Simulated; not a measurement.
# Phonon transport in CaO (Lime, Fm-3m)

How well does the lattice of CaO (Lime) conduct heat?

Experimental results on record:
- thermal conductivity 27 W/m/K near room temperature (given in “Combining the AFLOW GIBBS and Elastic Libraries to efficiently and robustly screen thermo-mechanical properties of solids”, 2017, arXiv:1611.05714)
- thermal conductivity 27 W/m/K near room temperature (given in “Predicting the lattice thermal conductivity of solids by solving the Boltzmann transport equation: AFLOW - AAPL an automated, accurate and efficient framework”, 2017, arXiv:1611.05481)

Calculated with an electronic-structure code; DFT LDA, scalar-relativistic, plane waves, PAW; PAW set soft_1.

### Step 1. Starting point

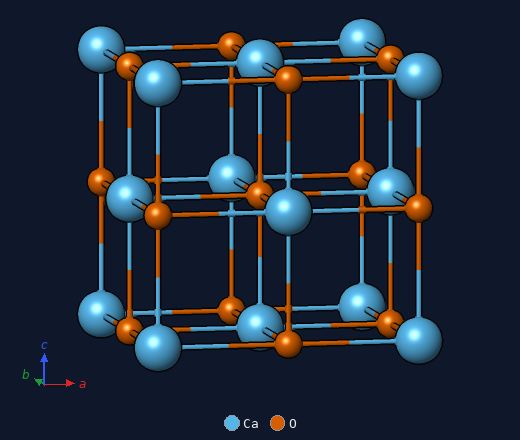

Start, viewed slightly off an axis; calcium blue, oxygen orange. This picture shows the conventional cell, with its axes. Some periodic images of atoms are drawn too.

### Step 2. A first coarse run

Before spending time, one coarse run tells the gap and the pressure of the starting cell.

Input file input.yaml:

```yaml
crystal:
  lattice:
    - [0.0, 2.4065, 2.4065]
    - [2.4065, 0.0, 2.4065]
    - [2.4065, 2.4065, 0.0]
  atoms:
    - { symbol: Ca, position: [0.0, 0.0, 0.0] }
    - { symbol: O, position: [0.5, 0.5, 0.5] }
kpoints:
  mp_grid: { grid: [6, 6, 6] }
hamiltonian:
  xc: lda
  pseudopotentials: { kind: paw, paw: { folder: soft_1 }, xc_functional: pbe }
scf:
  occupations: { method: gaussian, width: 0.1 }
  lower_state_search: "off"
output:
  forces: true
  stress: true
  eigenvalues: true
```

Run with:

```bash
dft run input.yaml --threads 18 --pin off --max-ram 92160MiB --backend cuda --events-out ev --progress --plain --runs-dir out
```

Numbers of over 12 decimals in the logs are rounded to 6 here.

The program printed:

```text
Engine: dft, aarch64-unknown-linux-gnu
Pseudopotentials: kind: paw
Pseudopotential: Ca, paw, valence charge 10, recommended cutoff 420 eV (normal), soft_1/Ca.paw
Pseudopotential: O, paw, valence charge 6, recommended cutoff 420 eV (normal), soft_1/O.paw
Functional definition: SPW92
  exchange = slater_x
  correlation = pw_c
device memory: the entry about to start is reckoned to put 0.6 GiB on a device that reports 182.5 GiB free
GPU FFT provider: cuFFT
GPU libraries: cuBLAS 13.8.1, cuFFT 12.4.0, cuSOLVER 12.3.2
GPU matrix products: emulated (plane waves: as basis.precision tells), large ones in fixed point in workspaces of 1.00 GiB
Crystal: 2 atoms, lattice volume = 27.873 Å³
Basis set: ecut = 420 eV, 537 PW (Γ)
Bands: 12, of which v1, the nominal top of the filled ones, is band 8 counted from 1 (7 counted from 0)
Symmetry: 48 space group operations
Space group: Fm-3m (ITA 225), of the structure as read, at distance tolerance 3.0e-5 Å
k-points: 16 of 216
Non-local potential: Ca, projectors of the file, l = 0: 3, l = 1: 2, l = 2: 2
Non-local potential: O, projectors of the file, l = 0: 2, l = 1: 2, l = 2: 1
PAW form: soft (Blöchl's): semilocal exchange-correlation on the pseudo side does not see the compensation charge
PAW frozen core: Ca, regenerated for the run's functional, and the local potential with it (the file was generated under x = pbe(κ = 0.804, μ = 0.219515), c = pbe(β = 0.066725))
PAW frozen core: O, regenerated for the run's functional, and the local potential with it (the file was generated under x = pbe(κ = 0.804, μ = 0.219515), c = pbe(β = 0.066725))
PAW one-centre angular grid: Ca, 110 points (default); XC on 64 Gauss nodes
PAW one-centre angular grid: O, 110 points (default); XC on 64 Gauss nodes
Initial density: superposition of atomic densities (chi_scale 0.1, normalization cell, long waves kept (reshape's long-wave potential 0.00 eV rms))
Initial wavefunctions: pseudopotential atomic-orbital guess
GPU buffer pool allocated for 13824 grid points (all kernels)
GPU transforms: local potential and band sums: pruned to the plane-wave sphere, on 24×24×24
Functional: x = slater, c = lda
SCF iter   1: F=—  HF=-2332.393092 eV  |F-HF|=—  |Δ(HF+E_count)|=         —  Δρ=1.15e-1  dr2=3.38e0  ethr=3.10e-3  ⟨swp⟩=5.7  Hψ=1280  notcnv=0
preconditioner: auto → none  [insulator: Δε(μ)=1.763 eV  Ē_g=17.370 eV  σ=0.100 eV  W_gap=1.00  n_scr=8 (ndim 8)  ℏωp=26.3 eV  f_vac=0.000  D(μ)=0.00/eV (n_scr^D=0)  ε∞_Penn≈3.3]
SCF iter   2: F=—  HF=-2331.597630 eV  |F-HF|=—  |Δ(HF+E_count)|=   7.95e-1  Δρ=2.12e-2  dr2=1.16e-1  ethr=3.10e-3  ⟨swp⟩=2.8  Hψ=531  notcnv=0
SCF iter   3: F=—  HF=-2331.597476 eV  |F-HF|=—  |Δ(HF+E_count)|=   1.54e-4  Δρ=9.40e-3  dr2=2.04e-2  ethr=7.27e-4  ⟨swp⟩=2.1  Hψ=258  notcnv=0
SCF iter   4: F=—  HF=-2331.603627 eV  |F-HF|=—  |Δ(HF+E_count)|=   6.15e-3  Δρ=6.18e-4  dr2=1.03e-4  ethr=1.27e-4  ⟨swp⟩=1.8  Hψ=244  notcnv=0
SCF iter   5: F=—  HF=-2331.603585 eV  |F-HF|=—  |Δ(HF+E_count)|=   4.19e-5  Δρ=1.33e-4  dr2=3.90e-6  ethr=6.41e-7  ⟨swp⟩=2.1  Hψ=307  notcnv=0
SCF iter   6: F=—  HF=-2331.603611 eV  |F-HF|=—  |Δ(HF+E_count)|=   2.51e-5  Δρ=2.35e-5  dr2=1.48e-7  ethr=2.44e-8  ⟨swp⟩=2.1  Hψ=248  notcnv=0
SCF iter   7: F=-2331.603611 eV  HF=-2331.603611 eV  |F-HF|=4.47e-9  |Δ(HF+E_count)|=   3.72e-8  Δρ=3.81e-6  dr2=4.80e-9  ethr=6.25e-10  ⟨swp⟩=4.6  Hψ=992  notcnv=0
SCF 1 converged in 7 iterations: F = -2331.603611 eV  dr2 = 4.80e-9
  greatest PAW one-centre occupation: 0.996 electrons in one spin orbital (limit 2), on the Ca atom at site 0 (counted from 0), in its partial waves of l = 0
SCF converged after 7 iterations
Free energy (F): -2331.603611 eV
Harris-Foulkes:  -2331.603611 eV  (|F-HF|=4.47e-9)
Internal energy: -2331.603611 eV  (E = F + TS)
E sigma→0 (E₀):  -2331.603611 eV
Fermi energy:    8.991094 eV
--- Per-component energies (eV) ---
  E_band       = -105.170281
  E_kinetic    = 422.835847
  E_local      = -895.182002  (includes V_loc(G=0)·N_el)
  E_nonlocal   = 147.614029
  E_hartree    = 293.660717
  E_xc         = -198.213751
  E_vxc        = -250.556049  (∫ρ·V_xc dr)
  E_paw        = -974.319432  (= ΣΔE_a)
  E_vpaw       = -117.204060  (= ΣTr[D̂ρ^β])
  E_aug_tail   = 0.000790  (compensation charges beyond the density's cutoff)
  E_ewald      = -1128.379897
  E_core_change = 0.380088  (= ΣΔE_core)
  E_smearing   = -0.000000  (= −TS)
  E_closure    = 0.000000  (closes the sum)
  Σ components = -2331.603611   (vs F -2331.603611, Δ=0.00e0)
--- Forces (eV/Å), atoms counted from 1 ---
  atom   1  Ca     0.00000000     0.00000000     0.00000000
  atom   2  O     -0.00000000     0.00000000     0.00000000
  max |Σ_I F_I| component: 1.89e-24 eV/Å
--- Stress (GPa, compression-positive) ---
       -7.417484      -0.000000       0.000000
       -0.000000      -7.417484       0.000000
        0.000000       0.000000      -7.417484
  P = ⅓ Tr σ = -7.4175 GPa (-74.175 kbar)
--- Band table (eV; the first three rows and the last of 16) ---
  k-point 0: bands = [... 4 lower, -7.9525, 7.2477, 7.2477, 7.2477, 11.7799, 13.3647, 13.3647, 13.3647]
  k-point 1: bands = [... 4 lower, -7.5832, 6.3678, 6.8943, 6.8943, 12.8893, 13.3357, 13.8291, 13.8291]
  k-point 2: bands = [... 4 lower, -6.9891, 5.0891, 6.2962, 6.2962, 13.6614, 14.7965, 14.8998, 14.8998]
  k-point 15: bands = [... 4 lower, -7.4065, 6.0190, 6.1614, 6.4238, 12.1383, 14.8097, 15.5425, 16.7620]
```

It took 1.3 s on 1 × NVIDIA GB200 with 18 threads of Arm Neoverse V2, shared host; peak memory 0.98 GiB.

In the SCF lines HF is the Harris–Foulkes energy and dr2 the Hartree energy of the density residual, in eV; the loop may stop once dr2 is under the threshold and the program's other checks hold. Hψ counts applications of the Hamiltonian.

A gap read on the k-mesh alone can miss the band edges.

Numbers from this step:

```yaml
pressure: -7.417 GPa
gap_on_the_k_mesh: 3.487 eV
volume_per_atom: 13.94 Å³/atom
```

The start is under -7.4 GPa at this level and looks like an insulator or semiconductor on this mesh.

### Step 3. Relaxation

The vibrations must be taken about the equilibrium of this functional, not about the starting cell, so the structure is relaxed.

input.yaml, the sections that differ from step 2:

```yaml
kpoints:
  mp_grid: { grid: [8, 8, 8] }
scf:
  occupations: { method: gaussian, width: 0.02 }
  lower_state_search: "off"
relax:
  adjacent_minimum: "off"
  f_tol: 0.005
  max_steps: 80
  cell: { stress_tol: 0.05 }
# crystal, hamiltonian, output: as in step 2
```

The program printed:

```text
[...]
Crystal: 2 atoms, lattice volume = 27.873 Å³
Basis set: ecut = 420 eV, 537 PW (Γ)
Bands: 12, of which v1, the nominal top of the filled ones, is band 8 counted from 1 (7 counted from 0)
Symmetry: 48 space group operations
[...]
k-points: 29 of 512
[...]
SCF iter   1: F=—  HF=-2332.394217 eV  |F-HF|=—  |Δ(HF+E_count)|=         —  Δρ=1.15e-1  dr2=3.39e0  ethr=3.10e-3  ⟨swp⟩=6.2  Hψ=2426  notcnv=0
[...]
SCF iter   2: F=—  HF=-2331.597247 eV  |F-HF|=—  |Δ(HF+E_count)|=   7.97e-1  Δρ=2.10e-2  dr2=1.13e-1  ethr=3.10e-3  ⟨swp⟩=2.8  Hψ=963  notcnv=0
[...]
SCF iter   7: F=-2331.603935 eV  HF=-2331.603935 eV  |F-HF|=4.04e-9  |Δ(HF+E_count)|=   3.33e-8  Δρ=3.65e-6  dr2=4.34e-9  ethr=6.25e-10  ⟨swp⟩=4.1  Hψ=1496  notcnv=0
SCF 1 converged in 7 iterations: F = -2331.603935 eV  dr2 = 4.34e-9
[...]
relax step   1: F+E_penalty+E_count = -2331.60393524 eV  Δ(F+E_penalty+E_count) = +0.000e0 eV  max|allowed force component| = 3.791e-25 eV/Å  Δτ_max = 0.0000 Å  P = -7.418 GPa  Ω = 27.873 Å³  (7 SCF iters, dr2 threshold 1.00e-7 eV, accepted)
[...]
Crystal: 2 atoms, lattice volume = 25.711 Å³
Basis set: ecut = 420 eV, 531 PW (Γ)
[...]
iter 1 solved again at ethr=2.12e-5 eV; its pass at ethr=3.10e-3 eV (dr2=3.39e-3 eV) is discarded
[...]
SCF iter   2: F=—  HF=-2331.649250 eV  |F-HF|=—  |Δ(HF+E_count)|=   8.61e-4  Δρ=1.56e-3  dr2=5.34e-4  ethr=2.11e-5  ⟨swp⟩=2.9  Hψ=684  notcnv=0
[...]
SCF iter   6: F=-2331.649237 eV  HF=-2331.649237 eV  |F-HF|=4.22e-10  |Δ(HF+E_count)|=   5.26e-8  Δρ=2.30e-6  dr2=6.42e-10  ethr=8.08e-10  ⟨swp⟩=2.0  Hψ=1068  notcnv=0
SCF 2 converged in 6 iterations: F = -2331.649237 eV  dr2 = 6.42e-10
relax step   2: F+E_penalty+E_count = -2331.64923719 eV  Δ(F+E_penalty+E_count) = -4.530e-2 eV  max|allowed force component| = 4.847e-26 eV/Å  Δτ_max = 0.0000 Å  P = +2.123 GPa  Ω = 25.711 Å³  energy of the carried Pulay correction = +5.052e-3 eV  (6 SCF iters, dr2 threshold 2.00e-7 eV, accepted)
[...]
Crystal: 2 atoms, lattice volume = 26.163 Å³
[...]
SCF 3 converged in 5 iterations: F = -2331.650785 eV  dr2 = 5.12e-9
relax step   3: F+E_penalty+E_count = -2331.65078457 eV  Δ(F+E_penalty+E_count) = -1.547e-3 eV  max|allowed force component| = 1.056e-25 eV/Å  Δτ_max = 0.0000 Å  P = -0.217 GPa  Ω = 26.163 Å³  energy of the carried Pulay correction = +3.964e-3 eV  (5 SCF iters, dr2 threshold 2.00e-7 eV, accepted)
[...]
relax step   4: F+E_penalty+E_count = -2331.65091616 eV  Δ(F+E_penalty+E_count) = -1.316e-4 eV  max|allowed force component| = 3.904e-27 eV/Å  Δτ_max = 0.0000 Å  P = -0.005 GPa  Ω = 26.120 Å³  energy of the carried Pulay correction = +4.066e-3 eV  (4 SCF iters, dr2 threshold 1.18e-7 eV, accepted)
[...]
relax step   5: F+E_penalty+E_count = -2331.64799575 eV  Δ(F+E_penalty+E_count) = +2.920e-3 eV  max|allowed force component| = 5.217e-28 eV/Å  Δτ_max = 0.0000 Å  P = -0.211 GPa  Ω = 26.120 Å³  stress off target by 2.11e-1 GPa  SCF on the basis re-selected at this cell (its energy is not comparable with the rows above)  (6 SCF iters)
[...]
relax step   6: F+E_penalty+E_count = -2331.64812394 eV  Δ(F+E_penalty+E_count) = -1.282e-4 eV  max|allowed force component| = 2.046e-26 eV/Å  Δτ_max = 0.0000 Å  P = +0.001 GPa  Ω = 26.078 Å³  energy of the carried Pulay correction = +1.005e-4 eV  (4 SCF iters, dr2 threshold 1.11e-7 eV, accepted)
[...]
SCF iter   1: F=—  HF=-2331.648051 eV  |F-HF|=—  |Δ(HF+E_count)|=         —  Δρ=7.44e-6  dr2=6.97e-9  ethr=4.76e-7  ⟨swp⟩=2.2  Hψ=3267  notcnv=0
eigensolver tolerance schedule: the retry pair's looser diagonalisation over-reported the residual by 10937.39 of it (diagonalisation noise at an unbounded share of the residual, at the tolerance the schedule requests for it); recorded, not acted on — ethr = c·dr2/N_el stays at c = 1.0e-1
SCF iter   2: F=—  HF=-2331.648079 eV  |F-HF|=—  |Δ(HF+E_count)|=   2.76e-5  Δρ=3.86e-6  dr2=2.25e-9  ethr=4.35e-11  ⟨swp⟩=2.8  Hψ=622  notcnv=0
[...]
SCF iter   5: F=-2331.648079 eV  HF=-2331.648079 eV  |F-HF|=6.37e-12  |Δ(HF+E_count)|=  3.96e-11  Δρ=2.87e-7  dr2=1.51e-11  ethr=1.00e-12  ⟨swp⟩=3.0  Hψ=1469  notcnv=0
SCF 7 converged in 5 iterations: F = -2331.648079 eV  dr2 = 1.51e-11
relax step   7: F+E_penalty+E_count = -2331.64807874 eV  Δ(F+E_penalty+E_count) = +4.520e-5 eV  max|allowed force component| = 1.722e-29 eV/Å  Δτ_max = 0.0000 Å  P = -0.003 GPa  Ω = 26.078 Å³  stress off target by 2.74e-3 GPa  SCF on the basis re-selected at this cell (its energy is not comparable with the rows above)  (5 SCF iters)
basis re-selected at this cell: Δ(F+E_penalty+E_count) = +4.520e-5 eV, ΔP = -0.004 GPa vs the last step (what re-selecting the basis moved, of the pressure what is left beyond the Pulay correction that the steps carried, after the strain that the cell walked since its last selection, with what the two solves' SCF thresholds leave and, on support functions, any second-order correction that the steps lacked; it is no m [...]
SCF converged after 5 iterations
Free energy (F): -2331.648079 eV
[...]
Internal energy: -2331.648079 eV  (E = F + TS)
E sigma→0 (E₀):  -2331.648079 eV
Fermi energy:    9.732087 eV
[...]
--- Stress (GPa, compression-positive) ---
       -0.002740      -0.000000      -0.000000
       -0.000000      -0.002740      -0.000000
       -0.000000      -0.000000      -0.002740
  P = ⅓ Tr σ = -0.0027 GPa (-0.027 kbar)
--- Band table (eV; the first three rows and the last of 29) ---
  k-point 0: bands = [... 4 lower, -7.3202, 8.0078, 8.0078, 8.0078, 13.0990, 14.2775, 14.2775, 14.2775]
  k-point 1: bands = [... 4 lower, -7.0142, 7.4393, 7.7681, 7.7681, 13.7918, 14.2416, 14.5682, 14.5682]
  k-point 2: bands = [... 4 lower, -6.4388, 6.3622, 7.2602, 7.2602, 14.3292, 15.2787, 15.3343, 15.3343]
  k-point 28: bands = [... 4 lower, -6.5413, 6.5980, 6.9379, 6.9379, 14.3960, 14.3960, 16.8291, 17.9781]
--- Relaxed structure (5 steps of the walk, 5 accepted, 2 SCFs on fresh bases) ---
  F+E_penalty+E_count = -2331.64807874 eV   max|allowed force component| = 1.722e-29 eV/Å   (the final SCF, on the basis selected at the relaxed cell)
  cell:  # Å, volume = 26.0779 Å³
    - [0, 2.353680, 2.353680]
    - [2.353680, 0, 2.353680]
    - [2.353680, 2.353680, 0]
  atoms:
    - { symbol: Ca, position: [0, 0, 0] }
    - { symbol: O, position: [0.5, 0.5, 0.5] }
```

Wall time 3.5 s (1 × NVIDIA GB200 with 18 threads); peak memory 1 GiB; 6.5 s of CPU time.

Relaxation path:

| step | energy less that of the first step (eV) | largest force component (eV/Å) | pressure (GPa) | volume (Å³) |
| --- | --- | --- | --- | --- |
| 1 | 0.0000 | 0.0000 | -7.42 | 27.87 |
| 2 | -0.0453 | 0.0000 | 2.12 | 25.71 |
| 3 | -0.0468 | 0.0000 | -0.22 | 26.16 |
| 4 | -0.0470 | 0.0000 | -0.01 | 26.12 |
| 5 | -0.0441 | 0.0000 | -0.21 | 26.12 |
| 6 | -0.0442 | 0.0000 | 0.00 | 26.08 |
| 7* | -0.0441 | 0.0000 | 0.00 | 26.08 |

Relaxation steps marked * repeat the geometry before them on a plane-wave basis chosen anew for their cell, so energy and pressure can jump there. The log counts 2 steps on a newly chosen plane-wave basis, not all of them marked here; energy and pressure can jump at such steps.

Forces are held to the 48 operations that the run works with; a distortion that breaks them can't arise in this run.

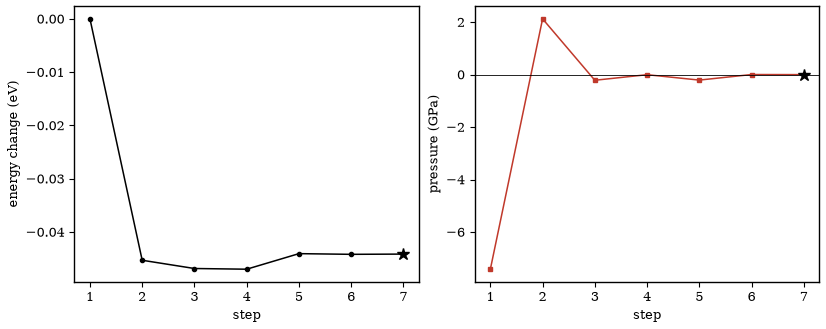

Energy and pressure along the relaxation. Stars mark steps on a basis chosen anew.

| conventional cell, symmetrised | before | after | change |
| --- | --- | --- | --- |
| a (Å) | 4.813 | 4.707 | -2.2 % |
| b (Å) | 4.813 | 4.707 | -2.2 % |
| c (Å) | 4.813 | 4.707 | -2.2 % |
| volume (Å³/atom) | 13.94 | 13.04 | -6.4 % |

The relaxed structure:

```xyz
2
Lattice="0.0000 2.3537 2.3537 2.3537 0.0000 2.3537 2.3537 2.3537 0.0000" Properties=species:S:1:pos:R:3 pbc="T T T"
Ca    0.0000    0.0000    0.0000
O     2.3537    2.3537    2.3537
```

Numbers from this step:

```
pressure          : -0.002740 GPa
gap on the k-mesh : 3.449 eV
volume per atom   : 13.04 Å³/atom
```

The relaxation ends with a pressure of 0.00 GPa.

### Step 4. Relaxing to small residual forces and stress

The thresholds are tightened for a last relaxation ahead of the phonons, and where mesh or smearing change with them the cell follows.

input.yaml, the sections that differ from step 3:

```yaml
crystal:
  lattice:
    - [0.0, 2.3536804878, 2.3536804878]
    - [2.3536804878, 0.0, 2.3536804878]
    - [2.3536804878, 2.3536804878, 0.0]
  atoms:
    - { symbol: Ca, position: [0.0, 0.0, 0.0] }
    - { symbol: O, position: [0.5, 0.5, 0.5] }
kpoints:
  mp_grid: { grid: [9, 9, 9] }
scf:
  occupations: { method: fixed }
  lower_state_search: "off"
relax:
  adjacent_minimum: "off"
  f_tol: 0.001
  max_steps: 60
  cell: { stress_tol: 0.01 }
# hamiltonian, output: as in step 3
```

The program printed:

```text
[...]
GPU FFT provider: cuFFT
GPU libraries: cuBLAS 13.8.1, cuFFT 12.4.0, cuSOLVER 12.3.2
[...]
Crystal: 2 atoms, lattice volume = 26.078 Å³
Basis set: ecut = 420 eV, 531 PW (Γ)
Bands: 12, of which v1, the nominal top of the filled ones, is band 8 counted from 1 (7 counted from 0)
Symmetry: 48 space group operations
[...]
k-points: 35 of 729
[...]
k-point 34: bands = [... 4 lower, -6.5125, 6.4972, 6.8935, 7.0128, 13.9449, 14.9570, 16.8775, 17.8511]
--- Relaxed structure (1 steps of the walk, 1 accepted, 1 SCFs on fresh bases) ---
[...]
cell:  # Å, volume = 26.0779 Å³
    - [0.0, 2.3536804878, 2.3536804878]
    - [2.3536804878, 0.0, 2.3536804878]
    - [2.3536804878, 2.3536804878, 0.0]
  atoms:
    - { symbol: Ca, position: [0.0, 0.0, 0.0] }
    - { symbol: O, position: [0.5, 0.5, 0.5] }
[key lines of the parts left out:]
SCF converged after 6 iterations
Free energy (F): -2331.647970 eV
Fermi energy:    8.007764 eV
P = ⅓ Tr σ = -0.0036 GPa (-0.036 kbar)
```

It took 1.6 s on 1 × NVIDIA GB200 with 18 threads; peak memory 0.98 GiB; 2.8 s of CPU time.

Little changed from the start: no atom moved by 0.005 Å and no cell edge by 0.1 %.

This step gave:

| Item | Value |
| --- | --- |
| pressure | -0.003570 GPa |
| gap on the k-mesh | 3.509 eV |

The residual pressure is -0.0036 GPa, small enough for phonons.

### Step 5. An input with a fault

This input was changed on purpose, to see how the program answers.

input.yaml, the sections that differ from step 4:

```yaml
kpoints:
  mp_grid: { grid: [8, 8, 8] }
scf:
  occupations: { method: fixed }
  lower_state_search: "off"
  max_iter: 100
output:
  eigenvalues: true
phonons:
  supercell: [2, 2, 2]
  dielectric: false
  third_order: { supercell: [2, 2, 2], pair_cutoff: 4.8 }
  lattice_thermal_conductivity:
    qmesh: [11, 11, 11]
    temperatures: [300]
    isotope_mass_variance:
      - { species: Ca, variance: 0.0002976 }
      - { species: O, variance: 3.359e-05 }
# crystal, hamiltonian: as in step 4
# relax: removed
```

The program printed:

```text
Error: invalid value for `phonons.third_order.pair_cutoff`: 4.800 Å is not below 3.329 Å, half the shortest translation of the third-order supercell, so a pair of sites would have two images within it; lower pair_cutoff or enlarge phonons.third_order.supercell
```

The job ended after 0.1 s (18 threads; peak memory 0.07 GiB).

The input was rejected at the start.

The program's message: “Error: invalid value for `phonons.third_order.pair_cutoff`: 4.800 Å is not below 3.329 Å, half the shortest translation of the third-order supercell, so a pair of sites would have two images within it …”

The fault put into the input: a pair cutoff beyond half of the supercell.

(Part 1 of 3 ends here.)

[Logs are printed without paths, hosts, clocks, repeated set-up lines and the standing remarks that a program may print on its own settings, such as how far it seeks lower states.]

[Hosts, paths, dates, database ids (printed as entryN), source tags and the programs' standing remarks are cut or masked in the printed files.]

[A step with changed settings may run another functional than the one named; its input shows which.]
